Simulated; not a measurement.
# Vibrational spectrum of crystalline Mg

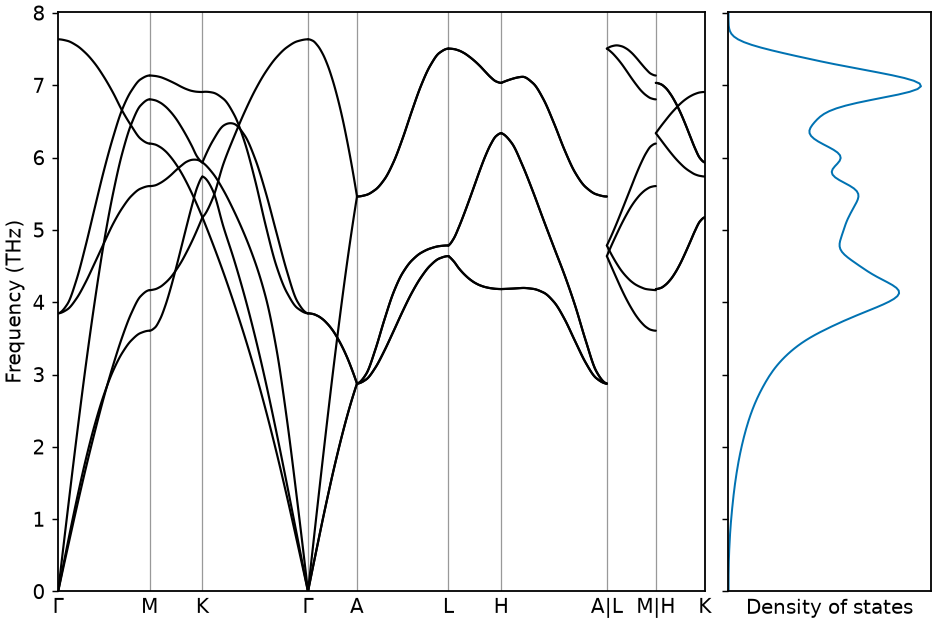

Magnesium (Mg), hexagonal, space group P6₃/mmc (No. 194), a = 3.179 Å and c = 5.140 Å. Frequencies computed with PBEsol by linear response on a 3 × 3 × 2 mesh of wavevectors (a plane-wave cutoff of 420 eV and 18 × 18 × 10 k-points), at the computed lattice constants. The density of states beside it is slightly smoothed.

Six branches are drawn, three for each of the two atoms of the primitive cell. Half of the modes lie below 5.16 THz. Next to Γ, towards M, the slopes of the three acoustic branches are 3.2, 3.5 and 5.9 km/s; these are the speeds of sound in that direction. Along Γ–A, for example, the two lowest branches coincide: they are the transverse acoustic pair, which reaches 2.88 THz at A. With these modes the heat capacity at 300 K is 94 % of the Dulong–Petit value.

Cost of the run (DFPT phonons, PBEsol, Mg, 2 atoms, k-mesh 18×18×10, cutoff 420 eV, q-mesh 3×3×2): 64 s of wall time on 8 threads of Arm Neoverse V1, shared host.
